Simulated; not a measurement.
## Bilayer T-TaSe2: surface electronic structure

Aim: the bands that angle-resolved photoemission would see on bilayer T-TaSe2, and the vacuum level. The plain 1×1 cell leaves out the charge-density wave that the real sheet forms. Spin–orbit coupling is left out of the bands unless a step names it.

Main program and level: unnamed code; DFT, LDA, plane-wave PAW, default files, scalar-relativistic.

### Step 1. Starting point

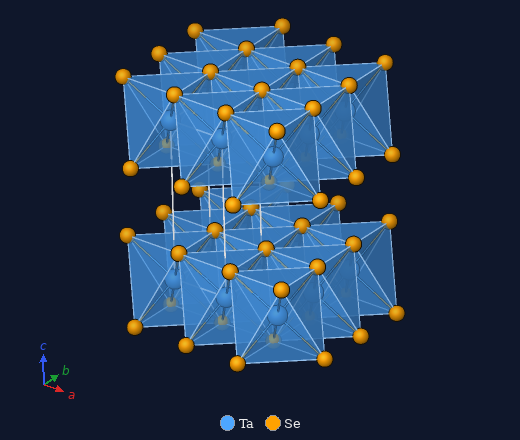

The starting structure, seen slightly off an axis (tantalum blue, selenium orange). 2×2×1 cells are drawn. Some periodic images of atoms are drawn too.

Structure file:

```cif
data_structure
_symmetry_space_group_name_H-M 'P-3m1'
_symmetry_Int_Tables_number 164
_cell_length_a 3.5098
_cell_length_b 3.5098
_cell_length_c 6.5996
_cell_angle_alpha 90.000
_cell_angle_beta 90.000
_cell_angle_gamma 120.000
_cell_volume 70.41
loop_
_atom_site_label
_atom_site_type_symbol
_atom_site_symmetry_multiplicity
_atom_site_Wyckoff_symbol
_atom_site_fract_x
_atom_site_fract_y
_atom_site_fract_z
_atom_site_occupancy
Ta1 Ta 1 a 0.00000 0.00000 0.00000 1
Se1 Se 2 d 0.33333 0.66667 0.24661 1
```

### Step 2. The crystal that the slab is cut from

The crystal itself, as given and without relaxation, is the reference for what the surface changes.

input.yaml reads:

```yaml
crystal:
  lattice:
    - [3.5098476785, 0.0, 0.0]
    - [-1.7549238393, 3.039617253, 0.0]
    - [0.0, 0.0, 6.59959885]
  atoms:
    - { symbol: Ta, position: [0.0, 0.0, 0.0] }
    - { symbol: Se, position: [0.3333333333, 0.6666666667, 0.24660727] }
    - { symbol: Se, position: [0.6666666667, 0.3333333333, 0.75339273] }
kpoints:
  mp_grid: { grid: [12, 12, 6] }
scf:
  occupations: { method: fermi_dirac, width: 0.05 }
  n_extra_bands: 12
hamiltonian:
  xc: lda
  pseudopotentials: { kind: paw }
output:
  forces: true
  stress: true
  efg: { contact_densities: true }
  dos:
    projected: true
    de: 0.05
    e_range: [-30, 12]
    nscf_kmesh: { grid: [18, 18, 8] }
```

Run with:

```console
> dft run input.yaml --threads 4 --pin off --max-ram 8192MiB --backend cpu --events-out ev --progress --plain --runs-dir out
```

Numbers of over 12 decimals in the logs are rounded to 6 here.

Log:

```text
scf.n_extra_bands = 12 over 23 filled bands (N_el = 45.0): the run solves 35 bands
Ta: output.efg is read without spin–orbit coupling, which moves field gradients at and beside such atoms by some per cent and up to a factor of two; PAW files take it under magnetization.noncollinear and magnetization.spin_orbit
Engine: dft, aarch64-unknown-linux-gnu
Pseudopotentials: kind: paw
Pseudopotential: Ta, paw, valence charge 13, recommended cutoff 420 eV (normal), Ta.paw
Pseudopotential: Se, paw, valence charge 16, recommended cutoff 420 eV (normal), Se.paw
Functional definition: SPW92
  exchange = slater_x
  correlation = pw_c
Crystal: 3 atoms, lattice volume = 70.408 Å³
Basis set: ecut = 420 eV, 1349 PW (Γ)
Bands: 35, of which v1, the nominal top of the filled ones, is band 23 counted from 1 (22 counted from 0)
Symmetry: 12 space group operations
Space group: P-3m1 (ITA 164), of the structure as read, at distance tolerance 4.1e-5 Å
k-points: 100 of 864
Non-local potential: Ta, projectors of the file, l = 0: 3, l = 1: 2, l = 2: 2, l = 3: 1
Non-local potential: Se, projectors of the file, l = 0: 2, l = 1: 2, l = 2: 3, l = 3: 1
PAW form: soft (Blöchl's): semilocal exchange-correlation on the pseudo side does not see the compensation charge
PAW frozen core: Ta, regenerated for the run's functional, and the local potential with it (the file was generated under x = pbe(κ = 0.804, μ = 0.219515), c = pbe(β = 0.066725))
PAW frozen core: Se, regenerated for the run's functional, and the local potential with it (the file was generated under x = pbe(κ = 0.804, μ = 0.219515), c = pbe(β = 0.066725))
PAW one-centre angular grid: Ta, 590 points (default); XC on 64 Gauss nodes
PAW one-centre angular grid: Se, 590 points (default); XC on 64 Gauss nodes
Initial density: superposition of atomic densities (neutral atoms: chi_scale 0, normalization atom), corrected by the library's trained network
Initial wavefunctions: pseudopotential atomic-orbital guess
Functional: x = slater, c = lda
SCF iter   1: F=—  HF=-20451.482915 eV  |F-HF|=—  |Δ(HF+E_count)|=         —  Δρ=4.65e-3  dr2=1.54e-2  ethr=1.77e-3  ⟨swp⟩=5.7  Hψ=15397  notcnv=0  defer=85
preconditioner: auto → LDOS  [metal: Δε(μ)=0.040 eV  Ē_g=12.426 eV  σ=0.050 eV  W_gap=0.19  n_scr=22 (ndim 8)  ℏωp=18.2 eV  f_vac=0.097  D(μ)=1.62/eV (n_scr^D=4)  β→1.0]
SCF iter   2: F=—  HF=-20451.480203 eV  |F-HF|=—  |Δ(HF+E_count)|=   2.71e-3  Δρ=9.11e-4  dr2=5.71e-4  ethr=3.41e-5  ⟨swp⟩=2.7  Hψ=6501  notcnv=0  defer=463
SCF iter   3: F=—  HF=-20451.480038 eV  |F-HF|=—  |Δ(HF+E_count)|=   1.65e-4  Δρ=4.86e-4  dr2=5.24e-4  ethr=1.27e-6  ⟨swp⟩=2.0  Hψ=5094  notcnv=0  defer=463
SCF iter   4: F=—  HF=-20451.479894 eV  |F-HF|=—  |Δ(HF+E_count)|=   1.43e-4  Δρ=1.54e-4  dr2=3.83e-5  ethr=1.17e-6  ⟨swp⟩=2.7  Hψ=5135  notcnv=0  defer=463
SCF iter   5: F=—  HF=-20451.479880 eV  |F-HF|=—  |Δ(HF+E_count)|=   1.42e-5  Δρ=3.70e-5  dr2=2.38e-6  ethr=8.50e-8  ⟨swp⟩=2.0  Hψ=5053  notcnv=0  defer=463
SCF iter   6: F=-20451.479880 eV  HF=-20451.479880 eV  |F-HF|=4.81e-8  |Δ(HF+E_count)|=   6.02e-7  Δρ=7.71e-6  dr2=6.41e-8  ethr=2.22e-10  ⟨swp⟩=7.8  Hψ=19595  notcnv=0
SCF 1 converged in 6 iterations: F = -20451.479880 eV  dr2 = 6.41e-8
  greatest PAW one-centre occupation: 1.000 electrons in one spin orbital (limit 2), on the Ta atom at site 0 (counted from 0), in its partial waves of l = 0
NSCF: frozen V_eff on 266 k-points
SCF converged after 6 iterations
Free energy (F): -20451.479880 eV
Harris-Foulkes:  -20451.479880 eV  (|F-HF|=4.81e-8)
Internal energy: -20451.466454 eV  (E = F + TS)
E sigma→0 (E₀):  -20451.473167 eV
Entropy (-TS):   -0.013425 eV (-4.475 meV/atom)
Fermi energy:    10.398420 eV
--- Per-component energies (eV) ---
  E_band       = -936.760751
  E_kinetic    = 603.661718
  E_local      = -6022.600470  (includes V_loc(G=0)·N_el)
  E_nonlocal   = -1158.402870
  E_hartree    = 2866.365132
  E_xc         = -424.039552
  E_vxc        = -401.094498  (∫ρ·V_xc dr)
  E_paw        = -11802.656028  (= ΣΔE_a)
  E_vpaw       = 308.955453  (= ΣTr[D̂ρ^β])
  E_aug_tail   = -0.001023  (compensation charges beyond the density's cutoff)
  E_ewald      = -4518.486989
  E_core_change = 4.693627  (= ΣΔE_core)
  E_smearing   = -0.013425  (= −TS)
  E_closure    = 0.000000  (closes the sum)
  Σ components = -20451.479880   (vs F -20451.479880, Δ=0.00e0)
--- Forces (eV/Å), atoms counted from 1 ---
  atom   1  Ta     0.00000000     0.00000000     0.00000000
  atom   2  Se     0.00000000     0.00000000    -0.22913341
  atom   3  Se    -0.00000000    -0.00000000     0.22913341
  max |Σ_I F_I| component: 1.16e-18 eV/Å
--- Stress (GPa, compression-positive) ---
       -5.665009      -0.000000       0.000000
       -0.000000      -5.665009       0.000000
        0.000000       0.000000      -3.654167
  P = ⅓ Tr σ = -4.9947 GPa (-49.947 kbar)
--- PAW observables at the nuclei: V_zz in 10²¹ V/m², potentials from the cell's mean, atoms counted from 1 ---
  atom   1  Ta V_zz =   -19.243772   η = 0.0000   by run symmetry: allowed
            electrostatic potential = -14487.747919 V   contact ρ = 8123664.311154 e/Å³
  atom   2  Se V_zz =    -2.671695   η = 0.0000   by run symmetry: allowed
            electrostatic potential = -4713.160099 V   contact ρ = 261629.600719 e/Å³
  atom   3  Se V_zz =    -2.671695   η = 0.0000   by run symmetry: allowed
            electrostatic potential = -4713.160099 V   contact ρ = 261629.600719 e/Å³
--- Band table (eV; the first three rows and the last of 100) ---
  k-point 0: bands = [... 19 lower, 9.1115, 10.2826, 10.2826, 10.3052, 10.5162, 10.5162, 14.2563, 14.2563, ... 8 higher]
  k-point 1: bands = [... 19 lower, 8.5238, 10.2589, 10.2589, 10.5138, 10.5138, 10.6477, 14.3119, 14.3119, ... 8 higher]
  k-point 2: bands = [... 19 lower, 7.6342, 10.2125, 10.2125, 10.5088, 10.5088, 10.9712, 14.4250, 14.4250, ... 8 higher]
  k-point 99: bands = [... 19 lower, 6.9424, 7.1924, 7.1924, 11.5972, 11.6001, 11.6001, 14.8209, 14.8209, ... 8 higher]
```

It took 9.1 s on 4 threads of Arm Neoverse V2, shared host; peak memory 0.57 GiB.

Reading the cycles: dr2 is the Hartree energy of the density residual (eV), the measure of convergence; HF is the Harris–Foulkes estimate of the energy, which meets the free energy F at convergence.

This step gave:

* free energy: -20451.4799 eV
* energy at zero smearing: -20451.4732 eV
* smearing term TS: 0.01343 eV
* Fermi energy: 10.40 eV
* symmetry operations: 12
* pressure: -4.995 GPa
* zero of energy: Fermi level
* share of occupied states in no projected shell: 0.0095 of the occupied states in the window
* DOS at the Fermi level: 1.904 states/eV/cell

This run's widths, added to any smearing of the DOS itself: Gaussian 0.15 eV, Lorentzian 0.05 eV plus 0.05 an eV of depth. Table of intensity by binding energy, zero at the Fermi level; values in % of the maximum within 13 eV:

```csv
binding energy (eV),21.2 eV,100 eV,1486.7 eV,5950 eV,9251.7 eV
-1,0.726,0.811,0.790,0.669,0.522
0,31.0,29.0,27.3,22.3,16.2
1,19.6,19.0,18.8,14.8,10.8
2,44.2,45.5,47.6,36.0,26.7
3,73.1,72.9,73.4,57.2,42.2
4,61.5,62.4,62.8,49.6,37.0
5,45.9,48.9,49.9,40.3,31.1
6,21.2,23.1,23.4,19.8,15.8
7,2.14,2.73,2.65,2.41,2.00
8,0.830,1.53,1.38,1.45,1.29
9,0.471,1.50,1.25,1.52,1.43
10,0.309,2.05,1.63,2.19,2.13
11,0.220,3.90,2.98,4.26,4.23
12,-,12.7,9.57,14.1,14.0
13,-,94.2,70.6,104,104
14,-,34.3,25.8,39.1,39.5
15,-,7.86,5.94,8.99,9.10
16,-,2.71,2.06,3.04,3.05
```

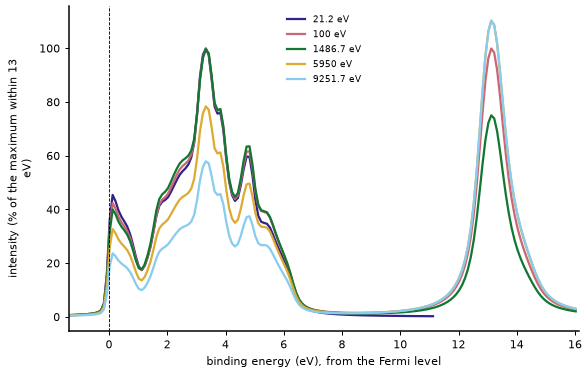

Intensity, plotted against binding energy.

Recipe: projected DOS times atomic cross section and asymmetry factor (linear light, 54.7° from the polarisation), occupied states only, Fermi edge at 300 K, a Lorentzian width of 0.05 eV growing by 0.05 eV per eV of binding energy, and a resolution of 0.15 eV. The files freeze Ta 4f, so the spectra stop above those lines. Curves are cut 10 eV under the photon energy, above any shell that the free atom's threshold puts out of reach, or at the lower edge of the window: 11.2 eV at 21.2 eV, 16.1 eV at 100 eV, 16.1 eV at 1486.7 eV, 16.1 eV at 5950 eV and 16.1 eV at 9251.7 eV. Matrix elements of the solid and inelastic losses aren't modelled, nor non-dipole terms, which matter above 3 keV.

Share of each shell in the spectrum's area (%), by photon energy:

```csv
shell,21.2 eV,100 eV,1486.7 eV,5950 eV,9251.7 eV
Ta 6s,0.0,0.8,1.0,2.2,3.1
Ta 5d,51.5,32.7,32.4,27.3,22.7
Se 4s,0.0,33.4,26.4,41.9,49.9
Se 4p,48.4,32.9,40.2,28.3,24.0
```

Cross sections used, in Mb an electron:

```csv
shell,21.2 eV,100 eV,1486.7 eV,5950 eV,9251.7 eV
Ta 6s,0.025,0.0085,2.3e-4,2.0e-5,8.5e-6
Ta 5d,5.2,0.059,0.0012,4.0e-5,1.0e-5
Se 4s,-,0.065,0.0011,6.6e-5,2.4e-5
Se 4p,2.0,0.027,6.9e-4,1.9e-5,4.9e-6
```

At this lattice the functional leaves a pressure of -5.0 GPa, which narrows the bands against the functional's own equilibrium. At the Fermi level the DOS is 1.90 states/eV a cell, and on the broadened curves Ta 5d holds 72 % of the total there.

### Step 3. Relaxing the atoms

System of this step: TaSe2. The cell holds 6 atoms: 4 Se and 2 Ta. Its edges and angles: a = 3.510 Å, b = 3.510 Å, c = 24.855 Å, α = 90.0°, β = 90.0°, γ = 120.0°. It derives from TaSe2. How the cell was made: sheets cut from a layered crystal; 2 sheets. Regions: L1, 1 atom (1 Se); L2, 1 atom (1 Ta); L3, 1 atom (1 Se); rest, 3 atoms (2 Se and 1 Ta). Vacuum lies along c.

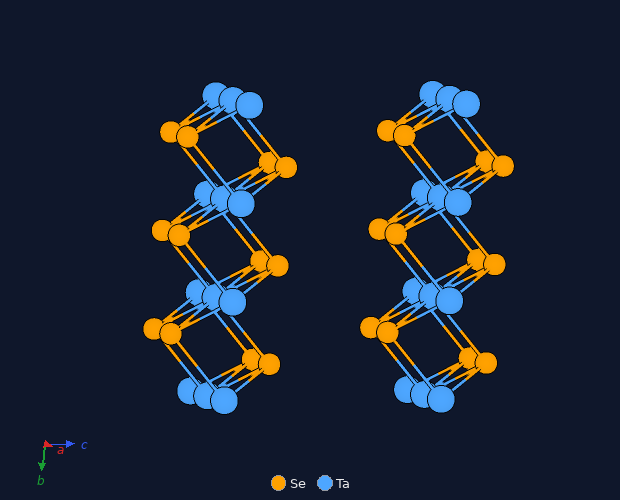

The cell of this step (selenium orange, tantalum blue). 2×3×1 cells are drawn. Some periodic images of atoms are drawn too.

Levels and vacuum steps follow bond lengths, so the atoms are relaxed first. A dispersion term is on, which sets the spacing of the sheets. Its parameters are those fitted for PBE, a rough choice beside LDA, which binds strongly by itself.

input.yaml reads:

```yaml
crystal:
  lattice:
    - [3.509847679, 0.0, 0.0]
    - [-1.754923839, 3.039617253, 0.0]
    - [0.0, 0.0, 24.854616961]
  atoms:
    - { symbol: Se, position: [0.333333333, 0.666666667, 0.698245199] }
    - { symbol: Ta, position: [0.0, 0.0, 0.632764043] }
    - { symbol: Se, position: [0.666666667, 0.333333333, 0.567282886] }
    - { symbol: Se, position: [0.333333333, 0.666666667, 0.432717114] }
    - { symbol: Ta, position: [0.0, 0.0, 0.367235957] }
    - { symbol: Se, position: [0.666666667, 0.333333333, 0.301754801] }
kpoints:
  mp_grid: { grid: [12, 12, 1] }
scf:
  occupations: { method: fermi_dirac, width: 0.05 }
  n_extra_bands: 8
hamiltonian:
  xc: lda
  pseudopotentials: { kind: paw }
  dispersion: d3bj
output:
  forces: true
  write_potential: true
  volumetric_format: []
relax:
  f_tol: 0.03
  max_steps: 45
```

Log:

```text
Warning: the engine holds no damping parameters fitted to this dispersion correction and functional, so the run takes those fitted to pbe (hamiltonian.dispersion, under Limitations)
[...]
Crystal: 6 atoms, lattice volume = 265.164 Å³
Basis set: ecut = 420 eV, 5165 PW (Γ)
Bands: 53, of which v1, the nominal top of the filled ones, is band 45 counted from 1 (44 counted from 0)
Symmetry: 12 space group operations
[...]
k-points: 19 of 144
[...]
SCF iter   1: F=—  HF=-40904.983684 eV  |F-HF|=—  |Δ(HF+E_count)|=         —  Δρ=3.64e-3  dr2=5.84e-2  ethr=1.77e-3  ⟨swp⟩=7.9  Hψ=3745  notcnv=0  defer=5
[...]
SCF iter   6: F=-40904.973099 eV  HF=-40904.973099 eV  |F-HF|=3.08e-7  |Δ(HF+E_count)|=   2.08e-6  Δρ=7.46e-6  dr2=4.44e-7  ethr=1.35e-8  ⟨swp⟩=9.7  Hψ=8368  notcnv=0
SCF 1 converged in 6 iterations: F = -40904.973099 eV  dr2 = 4.44e-7
[...]
relax step   1: F+E_penalty+E_count = -40904.97309857 eV  Δ(F+E_penalty+E_count) = +0.000e0 eV  max|allowed force component| = 4.605e-1 eV/Å  Δτ_max = 0.0000 Å  (6 SCF iters, dr2 threshold 2.25e-5 eV, accepted)
[...]
iter 1 solved again at ethr=2.21e-4 eV; its pass at ethr=3.10e-3 eV (dr2=1.99e-1 eV) is discarded
[...]
SCF iter   5: F=-40905.043015 eV  HF=-40905.043021 eV  |F-HF|=5.89e-6  |Δ(HF+E_count)|=   5.02e-6  Δρ=3.80e-5  dr2=9.87e-6  ethr=1.47e-8  ⟨swp⟩=13.4  Hψ=10185  notcnv=0
SCF 2 converged in 5 iterations: F = -40905.043015 eV  dr2 = 9.87e-6
relax step   2: F+E_penalty+E_count = -40905.04301508 eV  Δ(F+E_penalty+E_count) = -6.992e-2 eV  max|allowed force component| = 6.121e-1 eV/Å  Δτ_max = 0.1945 Å  (5 SCF iters, dr2 threshold 1.33e-5 eV, accepted)
[...]
SCF iter   5: F=-40905.176281 eV  HF=-40905.176283 eV  |F-HF|=1.98e-6  |Δ(HF+E_count)|=   2.02e-6  Δρ=3.32e-5  dr2=5.41e-6  ethr=2.60e-8  ⟨swp⟩=12.7  Hψ=9952  notcnv=0
SCF 3 converged in 5 iterations: F = -40905.176281 eV  dr2 = 5.41e-6
relax step   3: F+E_penalty+E_count = -40905.17628144 eV  Δ(F+E_penalty+E_count) = -1.333e-1 eV  max|allowed force component| = 1.238e-1 eV/Å  Δτ_max = 0.1943 Å  (5 SCF iters, dr2 threshold 2.34e-5 eV, accepted)
[...]
relax step   4: F+E_penalty+E_count = -40905.21174935 eV  Δ(F+E_penalty+E_count) = -3.547e-2 eV  max|allowed force component| = 1.847e-1 eV/Å  Δτ_max = 0.1936 Å  (7 SCF iters, dr2 threshold 9.58e-7 eV, accepted)
[...]
relax step   5: F+E_penalty+E_count = -40905.21875600 eV  Δ(F+E_penalty+E_count) = -7.007e-3 eV  max|allowed force component| = 2.560e-2 eV/Å  Δτ_max = 0.0440 Å  (5 SCF iters, dr2 threshold 2.13e-6 eV, accepted)
[...]
SCF iter   3: F=-40905.218757 eV  HF=-40905.218757 eV  |F-HF|=6.98e-10  |Δ(HF+E_count)|=   1.08e-7  Δρ=1.40e-6  dr2=5.58e-9  ethr=1.11e-10  ⟨swp⟩=8.2  Hψ=7615  notcnv=0
SCF 6 converged in 3 iterations: F = -40905.218757 eV  dr2 = 5.58e-9
relax step   6: F+E_penalty+E_count = -40905.21875666 eV  Δ(F+E_penalty+E_count) = -6.608e-7 eV  max|allowed force component| = 2.543e-2 eV/Å  Δτ_max = 0.0000 Å  (3 SCF iters, accepted)
NSCF: frozen V_eff on 19 k-points
the band table was solved once a step of the walk had ended and its energy, with any forces and stress, was formed, with the checks that follow a solve (4767 applications of the Hamiltonian). They found nothing against the state; the energy, forces and stress were not computed again (output.eigenvalues in the input reference)
WARN: The output density's exchange-correlation potential varies sharply where the density is thin. Do not read a vacuum level from v_tot or v_xc, or from such a field of the output density. On a cell that repeats whose density bears no net charge and no dipole along the vacuum's axis use v_es (v_loc + v_h of the components); under efield.dipole_correction with no amplitude use v_es + v_field, which holds any externa [...]
SCF converged after 3 iterations
Free energy (F): -40905.218757 eV
[...]
Internal energy: -40905.188857 eV  (E = F + TS)
E sigma→0 (E₀):  -40905.203807 eV
Entropy (-TS):   -0.029900 eV (-4.983 meV/atom)
Fermi energy:    3.200116 eV
[...]
--- Forces (eV/Å), atoms counted from 1 ---
  atom   1  Se     0.00000000    -0.00000000     0.00791664
  atom   2  Ta    -0.00000000     0.00000000    -0.02137918
  atom   3  Se    -0.00000000     0.00000000     0.02543141
  atom   4  Se     0.00000000    -0.00000000    -0.02543141
  atom   5  Ta     0.00000000    -0.00000000     0.02137918
  atom   6  Se    -0.00000000     0.00000000    -0.00791664
  max |Σ_I F_I| component: 1.39e-17 eV/Å
--- Band table (eV; the first three rows and the last of 19) ---
  k-point 0: bands = [... 41 lower, 2.7768, 3.0222, 3.0222, 3.2342, 3.2342, 3.2613, 3.2613, 3.4025, ... 4 higher]
  k-point 1: bands = [... 41 lower, 2.0615, 2.2546, 2.4720, 3.2660, 3.3554, 3.7525, 3.8264, 3.8430, ... 4 higher]
  k-point 2: bands = [... 41 lower, 1.6938, 1.9321, 1.9946, 3.0198, 3.1539, 4.2124, 4.2900, 4.3995, ... 4 higher]
  k-point 18: bands = [... 41 lower, 0.0463, 0.0463, 0.2370, 4.2591, 4.3053, 4.4632, 4.4632, 4.9932, ... 4 higher]
--- Relaxed structure (6 steps of the walk, 6 accepted, 0 SCFs on fresh bases) ---
  F+E_penalty+E_count = -40905.21875666 eV   max|allowed force component| = 2.543e-2 eV/Å
  atoms:
    - { symbol: Se, position: [0.333333, 0.666667, 0.678779] }
    - { symbol: Ta, position: [-8.25707756021997e-18, 0, 0.614573] }
    - { symbol: Se, position: [0.666667, 0.333333, 0.550689] }
    - { symbol: Se, position: [0.333333, 0.666667, 0.449311] }
    - { symbol: Ta, position: [8.257077560219953e-18, 0, 0.385427] }
    - { symbol: Se, position: [0.666667, 0.333333, 0.321221] }
```

It took 16 s on 4 threads; peak memory 0.72 GiB.

Step by step:

```csv
step,energy less that of the first step (eV),largest force component (eV/Å)
1,0.0000,0.4605
2,-0.0699,0.6121
3,-0.2032,0.1238
4,-0.2386,0.1847
5,-0.2457,0.0256
6,-0.2457,0.0254
```

The run keeps the 12 symmetry operations that it works with, so distortions that break them were not tested.

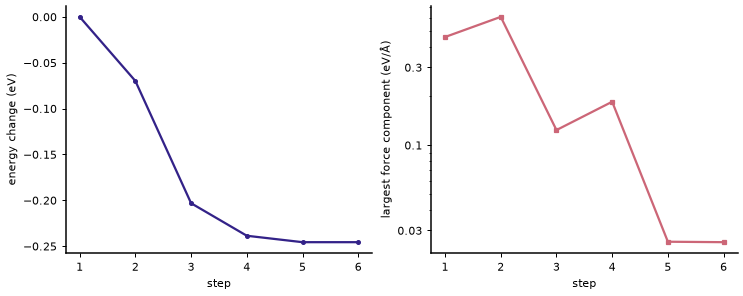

Energy and largest force along the relaxation.

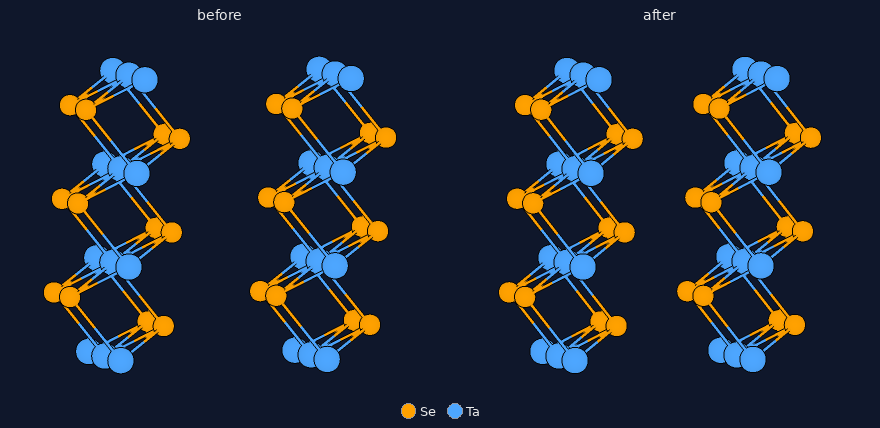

Before and after, at one scale.

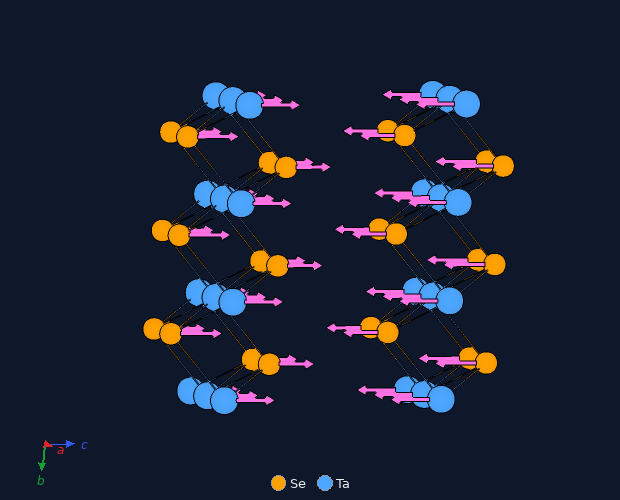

Displacements in the relaxation, exaggerated; the longest in the cell stands for 0.48 Å. 2×3×1 cells are drawn. Some periodic images of atoms are drawn too.

The atoms that moved most (Å):

```csv
atom,dx,dy,dz,length
Se6,0.000,0.000,0.484,0.484
Se1,0.000,0.000,-0.484,0.484
Ta2,0.000,0.000,-0.452,0.452
Ta5,0.000,0.000,0.452,0.452
Se4,0.000,0.000,0.412,0.412
Se3,0.000,0.000,-0.412,0.412
```

The relaxed structure:

```cif
data_structure
_symmetry_space_group_name_H-M 'P 1'
_symmetry_Int_Tables_number 1
_cell_length_a 3.5098
_cell_length_b 3.5098
_cell_length_c 24.8546
_cell_angle_alpha 90.000
_cell_angle_beta 90.000
_cell_angle_gamma 120.000
_cell_volume 265.16
loop_
_atom_site_label
_atom_site_type_symbol
_atom_site_fract_x
_atom_site_fract_y
_atom_site_fract_z
_atom_site_occupancy
Se1 Se 0.33333 0.66667 0.67878 1
Ta2 Ta 0.00000 0.00000 0.61457 1
Se3 Se 0.66667 0.33333 0.55069 1
Se4 Se 0.33333 0.66667 0.44931 1
Ta5 Ta 0.00000 0.00000 0.38543 1
Se6 Se 0.66667 0.33333 0.32122 1
```

This step gave:

```
free energy               : -40905.2188 eV
energy at zero smearing   : -40905.2038 eV
smearing term TS          : 0.02990 eV
Fermi energy              : 3.200 eV
work function, upper face : 5.000 eV
work function, lower face : 5.000 eV
```

The relaxation ends 41 meV an atom lower, with a largest force component of 0.025 eV/Å.

(Continued in part 2 of 3.)

[Logs are printed without paths, hosts, clocks, repeated set-up lines and the standing remarks that a program may print on its own settings, such as how far it seeks lower states.]

[Hosts, paths, dates, database ids (printed as entryN), source tags and the programs' standing remarks are cut or masked in the printed files.]

[Maps of the electrostatic potential energy from the program leave out the sawtooth potential of an applied field or a dipole correction, so their vacuum need not be flat; work functions include it.]
